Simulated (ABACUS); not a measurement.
# Run report: NaH, band-structure run

- system: NaH (2 atoms in the cell)
- method: Kohn-Sham DFT of a periodic cell, LDA, PseudoDojo NC SR 0.4.1 LDA stringent, no spin polarisation (ABACUS 3.10.1)

The structure derives from an entry of the Crystallography Open Database. It belongs to a series of runs on one base structure; here: bands on the converged density.

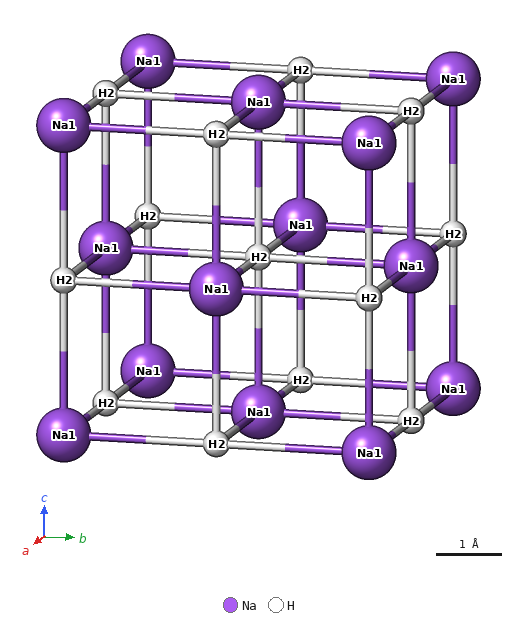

*The structure (ball-and-stick view of the cell 4 times as large as that of the calculation, set on its symmetry axes, seen slightly off an axis; atoms are numbered from 1 in the order of the input). An atom can appear more than once, as a periodic image.*

Input:
```
INPUT_PARAMETERS
suffix              NaH
calculation         nscf
basis_type          pw
pseudo_dir          ./
symmetry            -1
dft_functional      pz
ecutwfc             89.0
pseudo_rcut         7
nspin               1
nbands              15
ks_solver           dav
smearing_method     fd
smearing_sigma      0.00367493
scf_thr             1e-08
scf_nmax            100
mixing_type         broyden
mixing_beta         0.7
init_chg            file
pw_diag_thr         1e-07
out_band            1
kpar                4
```

File STRU:
```
ATOMIC_SPECIES
Na 22.9898 Na.upf
H 1.0080 H.upf

LATTICE_CONSTANT
1.8897261246

LATTICE_VECTORS
-2.4400000000 0.0000000000 2.4400000000
0.0000000000 2.4400000000 2.4400000000
-2.4400000000 2.4400000000 0.0000000000

ATOMIC_POSITIONS
Direct

Na
0.0
1
0.0000000000 0.0000000000 0.0000000000 1 1 1

H
0.0
1
0.5000000000 0.5000000000 0.5000000000 1 1 1
```

File KPT:
```
K_POINTS
12
Line
0.00000000 0.00000000 0.00000000 10 // G
0.50000000 0.00000000 0.50000000 10 // X
0.50000000 0.25000000 0.75000000 10 // W
0.37500000 0.37500000 0.75000000 10 // K
0.00000000 0.00000000 0.00000000 10 // G
0.50000000 0.50000000 0.50000000 10 // L
0.62500000 0.25000000 0.62500000 10 // U
0.50000000 0.25000000 0.75000000 10 // W
0.50000000 0.50000000 0.50000000 10 // L
0.37500000 0.37500000 0.75000000 1 // K
0.62500000 0.25000000 0.62500000 10 // U
0.50000000 0.00000000 0.50000000 1 // X
```

Run on 4 threads of Intel Xeon @ 2.90GHz (Ice Lake), 32 GiB of memory available, shared host.

Launch command:
```bash
OMP_NUM_THREADS=1 mpirun -np 4 abacus > log
```

Output:
```
ABACUS v3.10.1

               Atomic-orbital Based Ab-initio Computation at UStc

 ------------------------------------------------------------------------------------

 READING GENERAL INFORMATION
                           global_out_dir = OUT.NaH/
                           global_in_card = INPUT
                               pseudo_dir = ./
                              orbital_dir =
                                    DSIZE = 4
                                    GSIZE = 1

 READING UNITCELL INFORMATION
                                    ntype = 2
                  lattice constant (Bohr) = 1.88973
              lattice constant (Angstrom) = 1

 READING ATOM TYPE 1
                               atom label = Na
                      L=0, number of zeta = 1
                      L=1, number of zeta = 1
                      L=2, number of zeta = 1
             number of atom for this type = 1

 READING ATOM TYPE 2
                               atom label = H
                      L=0, number of zeta = 1
                      L=1, number of zeta = 1
                      L=2, number of zeta = 1
             number of atom for this type = 1

                        TOTAL ATOM NUMBER = 2
DIRECT COORDINATES
    atom                   x                   y                   z     mag                  vx                  vy                  vz
taud_Na1            0.0000000000        0.0000000000        0.0000000000  0.0000        0.0000000000        0.0000000000        0.0000000000
taud_H1            0.5000000000        0.5000000000        0.5000000000  0.0000        0.0000000000        0.0000000000        0.0000000000

                          Volume (Bohr^3) = 196.063
                             Volume (A^3) = 29.0535

 Lattice vectors: (Cartesian coordinate: in unit of a_0)
                -2.44                  +0               +2.44
                   +0               +2.44               +2.44
                -2.44               +2.44                  +0
 Reciprocal vectors: (Cartesian coordinate: in unit of 2 pi/a_0)
            -0.204918           -0.204918           +0.204918
            +0.204918           +0.204918           +0.204918
            -0.204918           +0.204918           -0.204918
 The esolver type has been set to : ksdft_pw

                PAO radial cut off (Bohr) = 7

 Read in pseudopotential file is Na.upf
                     pseudopotential type = NC
          exchange-correlation functional = SLAPWNOGXNOGC
                 nonlocal core correction = 0
                        valence electrons = 9
                                     lmax = 1
                           number of zeta = 3
                     number of projectors = 4
                           L of projector = 0
                           L of projector = 0
                           L of projector = 1
                           L of projector = 1
 XC functional updated to : pz
          exchange-correlation functional = PZ
                PAO radial cut off (Bohr) = 7

 Read in pseudopotential file is H.upf
                     pseudopotential type = NC
          exchange-correlation functional = SLAPWNOGXNOGC
                 nonlocal core correction = 0
                        valence electrons = 1
                                     lmax = 1
                           number of zeta = 1
                     number of projectors = 3
                           L of projector = 0
                           L of projector = 0
                           L of projector = 1
 XC functional updated to : pz
          exchange-correlation functional = PZ
     initial pseudo atomic orbital number = 6

 SETUP THE ELECTRONS NUMBER
            electron number of element Na = 9
      total electron number of element Na = 9
             electron number of element H = 1
       total electron number of element H = 1
            AUTOSET number of electrons:  = 10
                           occupied bands = 5
                                   NBANDS = 15
                                   NLOCAL = 18

%%%%%%%%%%%%%%%%%%%%%%%%%%%%%%%%%%%%%%%%%%%%%%%%%%%%%%%%%%%%%%%%%%%%%%%%%%%%%%%%%%%%%%%%%%%%%%%%%%%%%%%%%%
 Warning: the number of valence electrons in pseudopotential > 1 for Na: [Ne] 3s1
 Pseudopotentials with additional electrons can yield (more) accurate outcomes, but may be less efficient.
 If you're confident that your chosen pseudopotential is appropriate, you can safely ignore this warning.
%%%%%%%%%%%%%%%%%%%%%%%%%%%%%%%%%%%%%%%%%%%%%%%%%%%%%%%%%%%%%%%%%%%%%%%%%%%%%%%%%%%%%%%%%%%%%%%%%%%%%%%%%%

 SETUP THE PLANE WAVE BASIS
 energy cutoff for charge/potential (unit:Ry) = 356
            fft grid for charge/potential = [ 40, 40, 40 ]
                        fft grid division = [ 1, 1, 1 ]
        big fft grid for charge/potential = [ 40, 40, 40 ]
                                     nbxx = 64000
                                     nrxx = 64000

 SETUP PLANE WAVES FOR CHARGE/POTENTIAL
                    number of plane waves = 22219
                         number of sticks = 1039

 PARALLEL PW FOR CHARGE/POTENTIAL
     PROC   COLUMNS(POT)             PW
        1           1039          22219
 --------------- sum -------------------
        1           1039          22219
                            number of |g| = 257
                                  max |g| = 32.0394
                                  min |g| = 0

----------- Double Check Mixing Parameters Begin ------------
mixing_type: broyden
mixing_beta: 0.7
mixing_gg0: 1
mixing_gg0_min: 0.1
mixing_ndim: 8
----------- Double Check Mixing Parameters End ------------

 SETUP K-POINTS
                                    nspin = 1
                                   nkstot = 102
K-POINTS DIRECT COORDINATES
 KPOINTS    DIRECT_X    DIRECT_Y    DIRECT_Z  WEIGHT
       1  0.00000000  0.00000000  0.00000000  1.0000
       2  0.05000000  0.00000000  0.05000000  1.0000
       3  0.10000000  0.00000000  0.10000000  1.0000
       4  0.15000000  0.00000000  0.15000000  1.0000
       5  0.20000000  0.00000000  0.20000000  1.0000
       6  0.25000000  0.00000000  0.25000000  1.0000
       7  0.30000000  0.00000000  0.30000000  1.0000
       8  0.35000000  0.00000000  0.35000000  1.0000
       9  0.40000000  0.00000000  0.40000000  1.0000
      10  0.45000000  0.00000000  0.45000000  1.0000
      11  0.50000000  0.00000000  0.50000000  1.0000
      12  0.50000000  0.02500000  0.52500000  1.0000
      13  0.50000000  0.05000000  0.55000000  1.0000
      14  0.50000000  0.07500000  0.57500000  1.0000
      15  0.50000000  0.10000000  0.60000000  1.0000
      16  0.50000000  0.12500000  0.62500000  1.0000
      17  0.50000000  0.15000000  0.65000000  1.0000
      18  0.50000000  0.17500000  0.67500000  1.0000
      19  0.50000000  0.20000000  0.70000000  1.0000
      20  0.50000000  0.22500000  0.72500000  1.0000
      21  0.50000000  0.25000000  0.75000000  1.0000
      22  0.48750000  0.26250000  0.75000000  1.0000
      23  0.47500000  0.27500000  0.75000000  1.0000
      24  0.46250000  0.28750000  0.75000000  1.0000
      25  0.45000000  0.30000000  0.75000000  1.0000
      26  0.43750000  0.31250000  0.75000000  1.0000
      27  0.42500000  0.32500000  0.75000000  1.0000
      28  0.41250000  0.33750000  0.75000000  1.0000
      29  0.40000000  0.35000000  0.75000000  1.0000
      30  0.38750000  0.36250000  0.75000000  1.0000
[... 72 further k points ...]

           k-point number in this process = 26
       minimum distributed K point number = 25

[... K-POINTS CARTESIAN COORDINATES: 26 rows ...]

[... K-POINTS DIRECT COORDINATES: 26 rows ...]

 SETUP PLANE WAVES FOR WAVE FUNCTIONS
     energy cutoff for wavefunc (unit:Ry) = 89
              fft grid for wave functions = [ 40, 40, 40 ]
                    number of plane waves = 3479
                         number of sticks = 301

 PARALLEL PW FOR WAVE FUNCTIONS
     PROC   COLUMNS(POT)             PW
        1            301           3479
 --------------- sum -------------------
        1            301           3479

 SETUP NONLOCAL PSEUDOPOTENTIALS IN PLANE WAVE BASIS
 Na non-local projectors:
 projector 1 L=0
 projector 2 L=0
 projector 3 L=1
 projector 4 L=1
 H non-local projectors:
 projector 1 L=0
 projector 2 L=0
 projector 3 L=1
      TOTAL NUMBER OF NONLOCAL PROJECTORS = 13

 Init Non-Local PseudoPotential table :
 Init Non-Local-Pseudopotential done.

                                     npwx = 2798

 Make real space PAO into reciprocal space.
       max mesh points in Pseudopotential = 701
     dq(describe PAO in reciprocal space) = 0.01
                                    max q = 1136

 number of pseudo atomic orbitals for Na is 3
WARNING: norm of atomic wavefunction # 3 of atomic type Na is 0.967804, renormalized

 number of pseudo atomic orbitals for H is 1
WARNING: norm of atomic wavefunction # 1 of atomic type H is 0.999692, renormalized

 -------------------------------------------
 NONSELF-CONSISTENT
 -------------------------------------------
                                 init_chg = file
 try to read charge from file
 Read in the charge density: OUT.NaH//NaH-CHARGE-DENSITY.restart

 PW ALGORITHM --------------- ION=   1  ELEC=   1--------------------------------
 k(1/102) Iter steps (avg)=12 threshold=1e-07
 k(2/102) Iter steps (avg)=11 threshold=1e-07
 k(3/102) Iter steps (avg)=11 threshold=1e-07
 k(4/102) Iter steps (avg)=13 threshold=1e-07
 k(5/102) Iter steps (avg)=14 threshold=1e-07
 k(6/102) Iter steps (avg)=18 threshold=1e-07
 k(7/102) Iter steps (avg)=17 threshold=1e-07
 k(8/102) Iter steps (avg)=17 threshold=1e-07
 k(9/102) Iter steps (avg)=18 threshold=1e-07
 k(10/102) Iter steps (avg)=19 threshold=1e-07
 k(11/102) Iter steps (avg)=20 threshold=1e-07
 k(12/102) Iter steps (avg)=20 threshold=1e-07
 k(13/102) Iter steps (avg)=21 threshold=1e-07
 k(14/102) Iter steps (avg)=21 threshold=1e-07
 k(15/102) Iter steps (avg)=21 threshold=1e-07
 k(16/102) Iter steps (avg)=23 threshold=1e-07
 k(17/102) Iter steps (avg)=23 threshold=1e-07
 k(18/102) Iter steps (avg)=24 threshold=1e-07
 k(19/102) Iter steps (avg)=20 threshold=1e-07
 k(20/102) Iter steps (avg)=25 threshold=1e-07
 k(21/102) Iter steps (avg)=17 threshold=1e-07
 k(22/102) Iter steps (avg)=24 threshold=1e-07
 k(23/102) Iter steps (avg)=21 threshold=1e-07
 k(24/102) Iter steps (avg)=21 threshold=1e-07
 k(25/102) Iter steps (avg)=19 threshold=1e-07
 k(26/102) Iter steps (avg)=20 threshold=1e-07
[... levels at 26 k points of this process ...]

 Density error is 0.00000000000
                          Error Threshold = 1.00000000000e-07
----------------------------------------------------------
     Energy           Rydberg                 eV
----------------------------------------------------------
 E_KohnSham     -92.3607003856       -1256.6317965145
 E_KS(sigma->0) -92.3607003856       -1256.6317965145
 E_Harris       -92.3607003856       -1256.6317965145
 E_band         -16.9164135922       -230.1596145784
 E_one_elec     -72.4060574684       -985.1349512857
 E_Hartree      36.9465243981        502.6832531103
 E_xc           -14.0059452685       -190.5606615281
 E_Ewald        -42.8952220467       -583.6194368110
 E_entropy(-TS) -0.0000000000        -0.0000000000
 E_descf        0.0000000000         0.0000000000
 E_exx          0.0000000000         0.0000000000
 E_Fermi        0.1838317289         2.5011589869
----------------------------------------------------------

 charge density convergence is achieved
 final etot is -1256.6317965 eV
 EFERMI = 2.5011589869 eV

 STATE ENERGY(eV) AND OCCUPATIONS    NSPIN == 1
 1/26 kpoint (Cartesian) = 0.0000 0.0000 0.0000 (2733 pws)
       1       -49.2915      0.0196078
       2       -21.7654      0.0196078
       3       -21.7654      0.0196078
       4       -21.7654      0.0196078
       5       -3.21394      0.0196078
       6        10.6131    6.80318e-73
       7        15.5223        0.00000
       8        15.5223        0.00000
       9        15.5223        0.00000
      10        16.3730        0.00000
      11        16.3730        0.00000
      12        16.3730        0.00000
      13        17.3524        0.00000
      14        20.5931        0.00000
      15        20.5931        0.00000

 2/26 kpoint (Cartesian) = -0.020492 0.0000 0.0000 (2737 pws)
       1       -49.2913      0.0196078
       2       -21.7675      0.0196078
       3       -21.7661      0.0196078
       4       -21.7661      0.0196078
       5       -3.15670      0.0196078
       6        10.4329    2.50113e-71
       7        14.8317        0.00000
       8        14.8317        0.00000
       9        14.9423        0.00000
      10        16.5204        0.00000
      11        17.1833        0.00000
      12        17.1833        0.00000
      13        18.0581        0.00000
      14        19.9082        0.00000
      15        20.6536        0.00000

 3/26 kpoint (Cartesian) = -0.040984 0.0000 0.0000 (2758 pws)
       1       -49.2907      0.0196078
       2       -21.7737      0.0196078
       3       -21.7682      0.0196078
       4       -21.7682      0.0196078
       5       -2.98671      0.0196078
       6        9.94818    4.05871e-67
       7        13.9525        0.00000
       8        13.9525        0.00000
       9        14.0063        0.00000
      10        16.8591        0.00000
      11        18.4207        0.00000
      12        18.4207        0.00000
      13        18.7231        0.00000
      14        19.3713        0.00000
      15        20.8348        0.00000

 4/26 kpoint (Cartesian) = -0.061475 0.0000 0.0000 (2762 pws)
       1       -49.2898      0.0196078
       2       -21.7831      0.0196078
       3       -21.7716      0.0196078
       4       -21.7716      0.0196078
       5       -2.70924      0.0196078
       6        9.26973    3.17244e-61
       7        13.1117        0.00000
       8        13.1645        0.00000
       9        13.1645        0.00000
      10        16.7240        0.00000
      11        18.1493        0.00000
      12        19.8024        0.00000
      13        19.8024        0.00000
      14        20.8944        0.00000
      15        21.1357        0.00000

 5/26 kpoint (Cartesian) = -0.081967 0.0000 0.0000 (2778 pws)
       1       -49.2886      0.0196078
       2       -21.7947      0.0196078
       3       -21.7758      0.0196078
       4       -21.7758      0.0196078
       5       -2.33350      0.0196078
       6        8.49119    1.83517e-54
       7        12.3180    1.05820e-87
       8        12.4840    3.82150e-89
       9        12.4840    3.82150e-89
      10        15.6672        0.00000
      11        18.6963        0.00000
      12        21.3061        0.00000
      13        21.3061        0.00000
      14        21.5545        0.00000
      15        22.5678        0.00000

 6/26 kpoint (Cartesian) = -0.10246 0.0000 0.0000 (2786 pws)
       1       -49.2873      0.0196078
       2       -21.8071      0.0196078
       3       -21.7804      0.0196078
       4       -21.7804      0.0196078
       5       -1.87347      0.0196078
       6        7.67479    2.26393e-47
       7        11.6396    8.26478e-82
       8        11.9124    3.52719e-84
       9        11.9124    3.52719e-84
      10        14.5431        0.00000
      11        19.5266        0.00000
      12        22.0873        0.00000
      13        22.9184        0.00000
      14        22.9184        0.00000
      15        24.3770        0.00000

[... levels at 20 further k points ...]

 --------------------------------------------
 !FINAL_ETOT_IS -1256.631796514491 eV
 --------------------------------------------

 Output bands in file: OUT.NaH/BANDS_1.dat
```

Summary:

| quantity | value |
| --- | --- |
| outcome | converged |
| space group (tolerance 0.01 Å) | Fm-3m (225) |
| electrons treated | 10 |
| gap on the band path | 3.37 eV |
| wall time | 6.2 s (CPU time 24 s) |
| peak memory | 0.36 GiB |
